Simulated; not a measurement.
# AlP (triplet): PBE, r2SCAN, PBE0, B3LYP, wB97M-V, B2PLYP over vertical spin and charge gaps, cc-pVDZ, part 2 of 3

Gaussian basis; cc-pVDZ, all electrons in the functionals, frozen cores in the correlation of double hybrids and RPA.

### 15 PBE0, charge 1, doublet

Input file in.yaml:

```yaml
crystal:
  periodic: [false, false, false]
  atoms:
    - {symbol: Al, position_ang: [0.000000, 0.000000, 0.000000]}
    - {symbol: P, position_ang: [0.000000, 0.000000, 2.208000]}
basis:
  gaussian: {orbitals: cc-pVDZ}
total_charge: 1
magnetization: {spin_polarized: true, initial_magnetization: 1}
hamiltonian: {xc: {name: PBE0}}
output: {forces: true, orbitals: {seedname: orbitals}}
```

Launch:

```sh
$ dft run in.yaml --threads 1 --pin off --events-out ev --progress --plain --max-ram 4096MiB --backend cpu
```

Standard output, cut to the lines that bear on the results:

```text
Functional definition: PBE0
  name "PBE0"
  cite "Adamo & Barone, J. Chem. Phys. 110, 6158 (1999) doi:10.1063/1.478522"
  cite "Perdew, Burke & Ernzerhof, Phys. Rev. Lett. 77, 3865 (1996) doi:10.1103/PhysRevLett.77.3865"
  parent pbe
[...]
374 factors; integrals over basis functions are off by at most 7.1e-4 eV
[...]
mean field -15868.68641575 eV, -583.1634695968 hartree, gradient 8.1e-6 eV, S^2 1.767286; 4 other end points of the search recorded, 0 dependent functions left out
[...]
reference -15868.68643922 eV, -583.1634704595 hartree; 14, 13 occupied and 22, 23 virtual orbitals, 374 factors
Total energy: -15868.68643922 eV, -583.1634704595 hartree
Atom 0 at     0.000000     0.000000     0.000000 Å, force    -0.000000     0.000000    -2.017196 eV/Å
Atom 1 at     0.000000     0.000000     2.208000 Å, force     0.000000    -0.000000     2.017196 eV/Å
Dipole moment:    -0.000000     0.000000    -0.640743 e Å
```

It took 2.7 s on 1 thread of AMD EPYC 7R13, shared host; peak memory 0.27 GiB.

From the report: ⟨S²⟩ of the determinant 1.767 (pure doublet: 0.75). The determinant is far from a pure spin state, so its energy mixes those of several spin states (harmless only where they are near-degenerate, as at dissociation).

From charge 0, triplet: +184.6 kcal/mol.

### 16 PBE0, charge 1, quartet

in.yaml, as its differences from that of step 15:

```diff
@@ -8,4 +8,4 @@
 total_charge: 1
-magnetization: {spin_polarized: true, initial_magnetization: 1}
+magnetization: {spin_polarized: true, initial_magnetization: 3}
 hamiltonian: {xc: {name: PBE0}}
-output: {forces: true, orbitals: {seedname: orbitals}}
+output: {orbitals: {seedname: orbitals}}
```

The command is unchanged.

Standard output, cut to the lines that bear on the results:

```text
Functional definition: PBE0
  name "PBE0"
  cite "Adamo & Barone, J. Chem. Phys. 110, 6158 (1999) doi:10.1063/1.478522"
  cite "Perdew, Burke & Ernzerhof, Phys. Rev. Lett. 77, 3865 (1996) doi:10.1103/PhysRevLett.77.3865"
  parent pbe
[...]
374 factors; integrals over basis functions are off by at most 7.1e-4 eV
[...]
mean field -15868.93831468 eV, -583.1727267119 hartree, gradient 2.3e-5 eV, S^2 3.756559; 0 other end points of the search recorded, 0 dependent functions left out
reference -15868.93833936 eV, -583.1727276187 hartree; 15, 12 occupied and 21, 24 virtual orbitals, 374 factors
Total energy: -15868.93833936 eV, -583.1727276187 hartree
```

Run time: 0.75 s. Hardware: 1 thread of AMD EPYC 7R13, shared host; peak memory 0.27 GiB.

From the report: ⟨S²⟩ of the determinant 3.757 (pure quartet: 3.75).

From charge 0, triplet: +178.8 kcal/mol.

The fields below are evaluated on a grid from the run's orbitals.

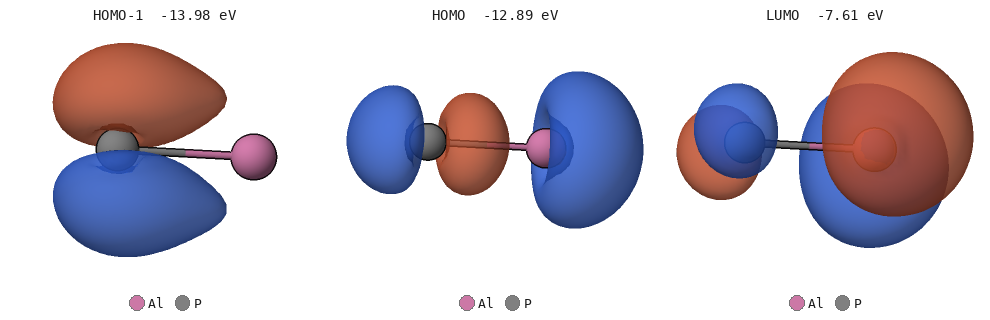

PBE0/cc-pVDZ orbitals (alpha spin) near the gap, drawn at the value that encloses 70 % of each; the two colours are the two signs.

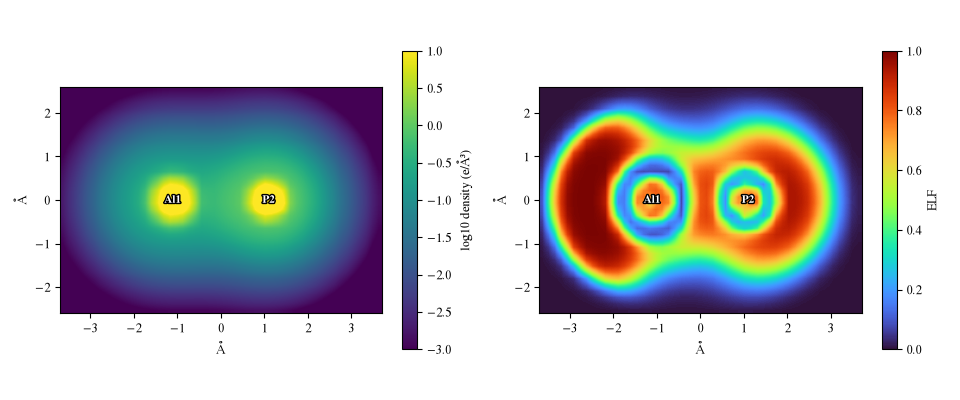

Density (left) and ELF (right) in a plane through or near 2 of the atoms.

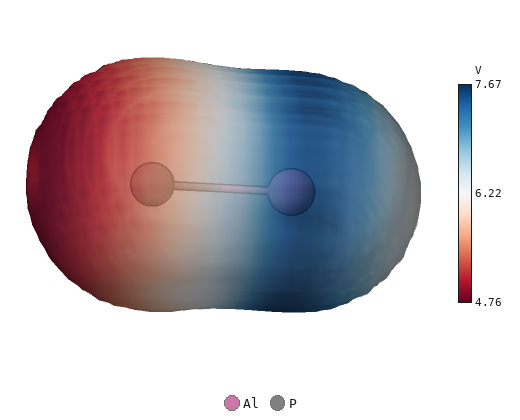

The potential that a unit positive charge feels on the 0.002 e/bohr³ surface, from 4.76 V near P2 to 7.67 V near Al1.

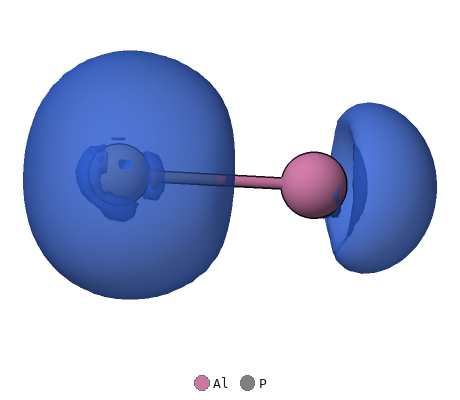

Spin density at ±0.07 e/Å³ (alpha excess blue, beta excess red).

### 17 B3LYP, charge 0, triplet

Input file in.yaml:

```yaml
crystal:
  periodic: [false, false, false]
  atoms:
    - {symbol: Al, position_ang: [0.000000, 0.000000, 0.000000]}
    - {symbol: P, position_ang: [0.000000, 0.000000, 2.208000]}
basis:
  gaussian: {orbitals: cc-pVDZ}
magnetization: {spin_polarized: true, initial_magnetization: 2}
hamiltonian: {xc: {name: B3LYP}}
```

The command is unchanged.

Standard output, cut to the lines that bear on the results:

```text
Functional definition: B3LYP
  name "B3LYP"
  cite "Stephens, Devlin, Chabalowski & Frisch, J. Phys. Chem. 98, 11623 (1994) doi:10.1021/j100096a001"
  cite "Becke, Phys. Rev. A 38, 3098 (1988) doi:10.1103/PhysRevA.38.3098"
  cite "Lee, Yang & Parr, Phys. Rev. B 37, 785 (1988) doi:10.1103/PhysRevB.37.785"
  cite "Vosko, Wilk & Nusair, Can. J. Phys. 58, 1200 (1980) doi:10.1139/p80-159"
[...]
374 factors; integrals over basis functions are off by at most 7.1e-4 eV
[...]
mean field -15884.30615132 eV, -583.7374842917 hartree, gradient 6.5e-6 eV, S^2 2.009274; 6 other end points of the search recorded, 0 dependent functions left out
reference -15884.30632978 eV, -583.7374908497 hartree; 15, 13 occupied and 21, 23 virtual orbitals, 374 factors
Total energy: -15884.30632978 eV, -583.7374908497 hartree
```

It took 2.3 s on 1 thread of AMD EPYC 7R13, shared host; peak memory 0.27 GiB.

From the report: ⟨S²⟩ of the determinant 2.009 (pure triplet: 2.00).

### 18 B3LYP, charge 0, singlet

in.yaml, as its differences from that of step 17:

```diff
@@ -7,3 +7,3 @@
   gaussian: {orbitals: cc-pVDZ}
-magnetization: {spin_polarized: true, initial_magnetization: 2}
+magnetization: {spin_polarized: true, initial_magnetization: 0}
 hamiltonian: {xc: {name: B3LYP}}
```

The command is unchanged.

Standard output, cut to the lines that bear on the results:

```text
Functional definition: B3LYP
  name "B3LYP"
  cite "Stephens, Devlin, Chabalowski & Frisch, J. Phys. Chem. 98, 11623 (1994) doi:10.1021/j100096a001"
  cite "Becke, Phys. Rev. A 38, 3098 (1988) doi:10.1103/PhysRevA.38.3098"
  cite "Lee, Yang & Parr, Phys. Rev. B 37, 785 (1988) doi:10.1103/PhysRevB.37.785"
  cite "Vosko, Wilk & Nusair, Can. J. Phys. 58, 1200 (1980) doi:10.1139/p80-159"
[...]
374 factors; integrals over basis functions are off by at most 7.1e-4 eV
[...]
mean field -15884.16606106 eV, -583.7323360693 hartree, gradient 8.9e-6 eV, S^2 1.013607; 16 other end points of the search recorded, 0 dependent functions left out
reference -15884.16623959 eV, -583.7323426305 hartree; 14, 14 occupied and 22, 22 virtual orbitals, 374 factors
Total energy: -15884.16623959 eV, -583.7323426305 hartree
```

It took 7.5 s on 1 thread of AMD EPYC 7R13, shared host; peak memory 0.27 GiB.

From the report: ⟨S²⟩ of the determinant 1.014 (pure singlet: 0.00). The determinant is far from a pure spin state, so its energy mixes those of several spin states (harmless only where they are near-degenerate, as at dissociation).

From charge 0, triplet: +3.2 kcal/mol.

### 19 B3LYP, charge 0, quintet

in.yaml, as its differences from that of step 18:

```diff
@@ -7,3 +7,3 @@
   gaussian: {orbitals: cc-pVDZ}
-magnetization: {spin_polarized: true, initial_magnetization: 0}
+magnetization: {spin_polarized: true, initial_magnetization: 4}
 hamiltonian: {xc: {name: B3LYP}}
```

Launched as before.

Standard output, cut to the lines that bear on the results:

```text
Functional definition: B3LYP
  name "B3LYP"
  cite "Stephens, Devlin, Chabalowski & Frisch, J. Phys. Chem. 98, 11623 (1994) doi:10.1021/j100096a001"
  cite "Becke, Phys. Rev. A 38, 3098 (1988) doi:10.1103/PhysRevA.38.3098"
  cite "Lee, Yang & Parr, Phys. Rev. B 37, 785 (1988) doi:10.1103/PhysRevB.37.785"
  cite "Vosko, Wilk & Nusair, Can. J. Phys. 58, 1200 (1980) doi:10.1139/p80-159"
[...]
374 factors; integrals over basis functions are off by at most 7.1e-4 eV
[...]
mean field -15881.98307875 eV, -583.6521129492 hartree, gradient 6.0e-5 eV, S^2 6.003992; 1 other end points of the search recorded, 0 dependent functions left out
reference -15881.98326034 eV, -583.6521196227 hartree; 16, 12 occupied and 20, 24 virtual orbitals, 374 factors
Total energy: -15881.98326034 eV, -583.6521196227 hartree
```

Wall time 0.94 s (1 thread of AMD EPYC 7R13, shared host); peak memory 0.27 GiB.

From the report: ⟨S²⟩ of the determinant 6.004 (pure quintet: 6.00).

From charge 0, triplet: +53.6 kcal/mol.

### 20 B3LYP, charge 1, doublet

in.yaml, as its differences from that of step 19:

```diff
@@ -7,3 +7,4 @@
   gaussian: {orbitals: cc-pVDZ}
-magnetization: {spin_polarized: true, initial_magnetization: 4}
+total_charge: 1
+magnetization: {spin_polarized: true, initial_magnetization: 1}
 hamiltonian: {xc: {name: B3LYP}}
```

Launched as before.

Standard output, cut to the lines that bear on the results:

```text
Functional definition: B3LYP
  name "B3LYP"
  cite "Stephens, Devlin, Chabalowski & Frisch, J. Phys. Chem. 98, 11623 (1994) doi:10.1021/j100096a001"
  cite "Becke, Phys. Rev. A 38, 3098 (1988) doi:10.1103/PhysRevA.38.3098"
  cite "Lee, Yang & Parr, Phys. Rev. B 37, 785 (1988) doi:10.1103/PhysRevB.37.785"
  cite "Vosko, Wilk & Nusair, Can. J. Phys. 58, 1200 (1980) doi:10.1139/p80-159"
[...]
374 factors; integrals over basis functions are off by at most 7.1e-4 eV
[...]
mean field -15876.25850515 eV, -583.4417387498 hartree, gradient 3.0e-6 eV, S^2 1.762474; 4 other end points of the search recorded, 0 dependent functions left out
reference -15876.25869251 eV, -583.4417456351 hartree; 14, 13 occupied and 22, 23 virtual orbitals, 374 factors
Total energy: -15876.25869251 eV, -583.4417456351 hartree
```

Wall time 2.7 s (1 thread of AMD EPYC 7R13, shared host); peak memory 0.27 GiB.

From the report: ⟨S²⟩ of the determinant 1.762 (pure doublet: 0.75). The determinant is far from a pure spin state, so its energy mixes those of several spin states (harmless only where they are near-degenerate, as at dissociation).

From charge 0, triplet: +185.6 kcal/mol.

### 21 B3LYP, charge 1, quartet

in.yaml, as its differences from that of step 20:

```diff
@@ -8,3 +8,3 @@
 total_charge: 1
-magnetization: {spin_polarized: true, initial_magnetization: 1}
+magnetization: {spin_polarized: true, initial_magnetization: 3}
 hamiltonian: {xc: {name: B3LYP}}
```

The command is unchanged.

Standard output, cut to the lines that bear on the results:

```text
Functional definition: B3LYP
  name "B3LYP"
  cite "Stephens, Devlin, Chabalowski & Frisch, J. Phys. Chem. 98, 11623 (1994) doi:10.1021/j100096a001"
  cite "Becke, Phys. Rev. A 38, 3098 (1988) doi:10.1103/PhysRevA.38.3098"
  cite "Lee, Yang & Parr, Phys. Rev. B 37, 785 (1988) doi:10.1103/PhysRevB.37.785"
  cite "Vosko, Wilk & Nusair, Can. J. Phys. 58, 1200 (1980) doi:10.1139/p80-159"
[...]
374 factors; integrals over basis functions are off by at most 7.1e-4 eV
[...]
mean field -15876.50183344 eV, -583.4506808995 hartree, gradient 7.5e-5 eV, S^2 3.754916; 0 other end points of the search recorded, 0 dependent functions left out
reference -15876.50202163 eV, -583.4506878152 hartree; 15, 12 occupied and 21, 24 virtual orbitals, 374 factors
Total energy: -15876.50202163 eV, -583.4506878152 hartree
```

It took 0.85 s on 1 thread of AMD EPYC 7R13, shared host; peak memory 0.27 GiB.

From the report: ⟨S²⟩ of the determinant 3.755 (pure quartet: 3.75).

From charge 0, triplet: +180.0 kcal/mol.

### 22 wB97M-V, charge 0, triplet

Input file in.yaml:

```yaml
crystal:
  periodic: [false, false, false]
  atoms:
    - {symbol: Al, position_ang: [0.000000, 0.000000, 0.000000]}
    - {symbol: P, position_ang: [0.000000, 0.000000, 2.208000]}
basis:
  gaussian: {orbitals: cc-pVDZ}
magnetization: {spin_polarized: true, initial_magnetization: 2}
hamiltonian: {xc: {name: wB97M-V}}
output: {forces: true, orbitals: {seedname: orbitals}}
```

Same command.

Standard output:

```text
Functional definition: wB97M-V
  name "wB97M-V"
  cite "Mardirossian & Head-Gordon, J. Chem. Phys. 144, 214110 (2016) doi:10.1063/1.4952647"
  cite "Becke, J. Chem. Phys. 107, 8554 (1997) doi:10.1063/1.475007"
  cite "Vydrov & Van Voorhis, J. Chem. Phys. 133, 244103 (2010) doi:10.1063/1.3521275"
  # Of w^i u^j: cxij and so on, Table III.
  parameter omega = 0.3/bohr
  parameter cx = 0.15
  parameter cx01 = 1.007
  parameter cx10 = 0.259
  parameter css00 = 0.443
  parameter css04 = -1.437
  parameter css10 = -4.535
  parameter css20 = -3.390
  parameter css43 = 4.278
  parameter cos00 = 1.000
  parameter cos10 = 1.358
  parameter cos20 = 2.924
  parameter cos21 = -8.812
  parameter cos60 = -1.390
  parameter cos61 = 9.142
  parameter b = 6.0
  parameter c = 0.01
  gx(w, u) = 1 - cx + cx01*u + cx10*w
  gss(w, u) = css00 + css04*u^4 + css10*w + css20*w^2 + css43*w^4*u^3
  gos(w, u) = cos00 + cos10*w + (cos20 + cos21*u)*w^2 + (cos60 + cos61*u)*w^6
  exchange = spin_sum(e_x_unif_sr(omega)*gx(b97_w, b97_u_x)) + cx*exact_x_sr(omega) + exact_x_lr(omega)
  correlation = spin_sum(e_c_pw_mod_same_spin*gss(b97_w, b97_u_same))
      + integral(e_c_pw_mod_opposite_spin*gos(b97_w_opposite, b97_u_opposite)) + vv10(b, c)
374 factors; integrals over basis functions are off by at most 7.1e-4 eV
117 factors; integrals over basis functions are off by at most 2.2e-5 eV
mean field evaluation 1: about -15881.2368 eV, gradient 9.7e0 eV
mean field evaluation 2: about -15881.5604 eV, gradient 9.2e0 eV
mean field evaluation 4: about -15882.2952 eV, gradient 1.7e-1 eV
mean field evaluation 8: about -15882.3152 eV, gradient 2.7e-2 eV
mean field evaluation 16: about -15882.3153 eV, gradient 1.6e-4 eV
mean field evaluation 32: about -15882.3153 eV, gradient 1.1e-6 eV
mean field -15882.31526431 eV, -583.6643205435 hartree, gradient 1.1e-6 eV, S^2 2.007690; 1 other end points of the search recorded, 0 dependent functions left out
the calculation of the forces begins
reference -15882.31529462 eV, -583.6643216574 hartree; 15, 13 occupied and 21, 23 virtual orbitals, 374 factors
Total energy: -15882.31529462 eV, -583.6643216574 hartree
Atom 0 at     0.000000     0.000000     0.000000 Å, force    -0.000000     0.000000    -0.356911 eV/Å
Atom 1 at     0.000000     0.000000     2.208000 Å, force    -0.000000    -0.000000     0.356911 eV/Å
Dipole moment:    -0.000000     0.000000    -0.495116 e Å
```

It took 5.5 s on 1 thread of AMD EPYC 7R13, shared host; peak memory 0.27 GiB.

From the report: ⟨S²⟩ of the determinant 2.008 (pure triplet: 2.00).

### 23 wB97M-V, charge 0, singlet

Input file in.yaml:

```yaml
crystal:
  periodic: [false, false, false]
  atoms:
    - {symbol: Al, position_ang: [0.000000, 0.000000, 0.000000]}
    - {symbol: P, position_ang: [0.000000, 0.000000, 2.208000]}
basis:
  gaussian: {orbitals: cc-pVDZ}
magnetization: {spin_polarized: true, initial_magnetization: 0}
hamiltonian: {xc: {name: wB97M-V}}
output: {orbitals: {seedname: orbitals}}
```

The command is unchanged.

Standard output, cut to the lines that bear on the results:

```text
Functional definition: wB97M-V
  name "wB97M-V"
  cite "Mardirossian & Head-Gordon, J. Chem. Phys. 144, 214110 (2016) doi:10.1063/1.4952647"
  cite "Becke, J. Chem. Phys. 107, 8554 (1997) doi:10.1063/1.475007"
  cite "Vydrov & Van Voorhis, J. Chem. Phys. 133, 244103 (2010) doi:10.1063/1.3521275"
  # Of w^i u^j: cxij and so on, Table III.
[...]
  gx(w, u) = 1 - cx + cx01*u + cx10*w
[...]
374 factors; integrals over basis functions are off by at most 7.1e-4 eV
117 factors; integrals over basis functions are off by at most 2.2e-5 eV
[...]
mean field -15882.12059376 eV, -583.6571665327 hartree, gradient 1.8e-6 eV, S^2 1.009933; 8 other end points of the search recorded, 0 dependent functions left out
reference -15882.12062416 eV, -583.6571676498 hartree; 14, 14 occupied and 22, 22 virtual orbitals, 374 factors
Total energy: -15882.12062416 eV, -583.6571676498 hartree
```

It took 13 s on 1 thread of AMD EPYC 7R13, shared host; peak memory 0.27 GiB.

From the report: ⟨S²⟩ of the determinant 1.010 (pure singlet: 0.00). The determinant is far from a pure spin state, so its energy mixes those of several spin states (harmless only where they are near-degenerate, as at dissociation).

From charge 0, triplet: +4.5 kcal/mol.

### 24 wB97M-V, charge 0, quintet

Input file in.yaml:

```yaml
crystal:
  periodic: [false, false, false]
  atoms:
    - {symbol: Al, position_ang: [0.000000, 0.000000, 0.000000]}
    - {symbol: P, position_ang: [0.000000, 0.000000, 2.208000]}
basis:
  gaussian: {orbitals: cc-pVDZ}
magnetization: {spin_polarized: true, initial_magnetization: 4}
hamiltonian: {xc: {name: wB97M-V}}
output: {forces: true, orbitals: {seedname: orbitals}}
```

Launched as before.

Standard output:

```text
Functional definition: wB97M-V
  name "wB97M-V"
  cite "Mardirossian & Head-Gordon, J. Chem. Phys. 144, 214110 (2016) doi:10.1063/1.4952647"
  cite "Becke, J. Chem. Phys. 107, 8554 (1997) doi:10.1063/1.475007"
  cite "Vydrov & Van Voorhis, J. Chem. Phys. 133, 244103 (2010) doi:10.1063/1.3521275"
  # Of w^i u^j: cxij and so on, Table III.
  parameter omega = 0.3/bohr
  parameter cx = 0.15
  parameter cx01 = 1.007
  parameter cx10 = 0.259
  parameter css00 = 0.443
  parameter css04 = -1.437
  parameter css10 = -4.535
  parameter css20 = -3.390
  parameter css43 = 4.278
  parameter cos00 = 1.000
  parameter cos10 = 1.358
  parameter cos20 = 2.924
  parameter cos21 = -8.812
  parameter cos60 = -1.390
  parameter cos61 = 9.142
  parameter b = 6.0
  parameter c = 0.01
  gx(w, u) = 1 - cx + cx01*u + cx10*w
  gss(w, u) = css00 + css04*u^4 + css10*w + css20*w^2 + css43*w^4*u^3
  gos(w, u) = cos00 + cos10*w + (cos20 + cos21*u)*w^2 + (cos60 + cos61*u)*w^6
  exchange = spin_sum(e_x_unif_sr(omega)*gx(b97_w, b97_u_x)) + cx*exact_x_sr(omega) + exact_x_lr(omega)
  correlation = spin_sum(e_c_pw_mod_same_spin*gss(b97_w, b97_u_same))
      + integral(e_c_pw_mod_opposite_spin*gos(b97_w_opposite, b97_u_opposite)) + vv10(b, c)
374 factors; integrals over basis functions are off by at most 7.1e-4 eV
117 factors; integrals over basis functions are off by at most 2.2e-5 eV
mean field evaluation 1: about -15879.6620 eV, gradient 2.8e0 eV
mean field evaluation 2: about -15879.8175 eV, gradient 1.2e0 eV
mean field evaluation 4: about -15879.8825 eV, gradient 3.0e-1 eV
mean field evaluation 8: about -15879.9122 eV, gradient 4.4e-2 eV
mean field evaluation 16: about -15879.9123 eV, gradient 6.2e-5 eV
mean field -15879.91229714 eV, -583.5760131287 hartree, gradient 6.2e-5 eV, S^2 6.003616; 0 other end points of the search recorded, 0 dependent functions left out
the calculation of the forces begins
reference -15879.91232531 eV, -583.5760141641 hartree; 16, 12 occupied and 20, 24 virtual orbitals, 374 factors
Total energy: -15879.91232531 eV, -583.5760141641 hartree
Atom 0 at     0.000000     0.000000     0.000000 Å, force    -0.000000     0.000000    -2.961003 eV/Å
Atom 1 at     0.000000     0.000000     2.208000 Å, force    -0.000000     0.000000     2.961003 eV/Å
Dipole moment:    -0.000000     0.000000     0.059627 e Å
```

Wall time 3.4 s (1 thread of AMD EPYC 7R13, shared host); peak memory 0.27 GiB.

From the report: ⟨S²⟩ of the determinant 6.004 (pure quintet: 6.00).

From charge 0, triplet: +55.4 kcal/mol.

### 25 wB97M-V, charge 1, doublet

in.yaml, as its differences from that of step 24:

```diff
@@ -7,3 +7,4 @@
   gaussian: {orbitals: cc-pVDZ}
-magnetization: {spin_polarized: true, initial_magnetization: 4}
+total_charge: 1
+magnetization: {spin_polarized: true, initial_magnetization: 1}
 hamiltonian: {xc: {name: wB97M-V}}
```

The command is unchanged.

Standard output:

```text
Functional definition: wB97M-V
  name "wB97M-V"
  cite "Mardirossian & Head-Gordon, J. Chem. Phys. 144, 214110 (2016) doi:10.1063/1.4952647"
  cite "Becke, J. Chem. Phys. 107, 8554 (1997) doi:10.1063/1.475007"
  cite "Vydrov & Van Voorhis, J. Chem. Phys. 133, 244103 (2010) doi:10.1063/1.3521275"
  # Of w^i u^j: cxij and so on, Table III.
  parameter omega = 0.3/bohr
  parameter cx = 0.15
  parameter cx01 = 1.007
  parameter cx10 = 0.259
  parameter css00 = 0.443
  parameter css04 = -1.437
  parameter css10 = -4.535
  parameter css20 = -3.390
  parameter css43 = 4.278
  parameter cos00 = 1.000
  parameter cos10 = 1.358
  parameter cos20 = 2.924
  parameter cos21 = -8.812
  parameter cos60 = -1.390
  parameter cos61 = 9.142
  parameter b = 6.0
  parameter c = 0.01
  gx(w, u) = 1 - cx + cx01*u + cx10*w
  gss(w, u) = css00 + css04*u^4 + css10*w + css20*w^2 + css43*w^4*u^3
  gos(w, u) = cos00 + cos10*w + (cos20 + cos21*u)*w^2 + (cos60 + cos61*u)*w^6
  exchange = spin_sum(e_x_unif_sr(omega)*gx(b97_w, b97_u_x)) + cx*exact_x_sr(omega) + exact_x_lr(omega)
  correlation = spin_sum(e_c_pw_mod_same_spin*gss(b97_w, b97_u_same))
      + integral(e_c_pw_mod_opposite_spin*gos(b97_w_opposite, b97_u_opposite)) + vv10(b, c)
374 factors; integrals over basis functions are off by at most 7.1e-4 eV
117 factors; integrals over basis functions are off by at most 2.2e-5 eV
mean field evaluation 1: about -15869.8457 eV, gradient 1.9e1 eV
mean field evaluation 2: about -15867.6328 eV, gradient 2.6e1 eV
mean field evaluation 4: about -15873.6831 eV, gradient 6.1e-1 eV
mean field evaluation 8: about -15873.7147 eV, gradient 1.1e-1 eV
mean field evaluation 16: about -15873.7172 eV, gradient 2.2e-3 eV
mean field evaluation 32: about -15874.3436 eV, gradient 2.0e-3 eV
mean field evaluation 64: about -15874.1073 eV, gradient 1.5e-1 eV
mean field -15874.34360676 eV, -583.3713675317 hartree, gradient 2.0e-5 eV, S^2 1.758410; 4 other end points of the search recorded, 0 dependent functions left out
the calculation of the forces begins
reference -15874.34363896 eV, -583.3713687151 hartree; 14, 13 occupied and 22, 23 virtual orbitals, 374 factors
Total energy: -15874.34363896 eV, -583.3713687151 hartree
Atom 0 at     0.000000     0.000000     0.000000 Å, force    -0.000000     0.000000    -1.997685 eV/Å
Atom 1 at     0.000000     0.000000     2.208000 Å, force    -0.000000    -0.000000     1.997685 eV/Å
Dipole moment:    -0.000000     0.000000    -0.665350 e Å
```

It took 12 s on 1 thread of AMD EPYC 7R13, shared host; peak memory 0.27 GiB.

From the report: ⟨S²⟩ of the determinant 1.758 (pure doublet: 0.75). The determinant is far from a pure spin state, so its energy mixes those of several spin states (harmless only where they are near-degenerate, as at dissociation).

From charge 0, triplet: +183.8 kcal/mol.

(Part 2 of 3 ends here.)
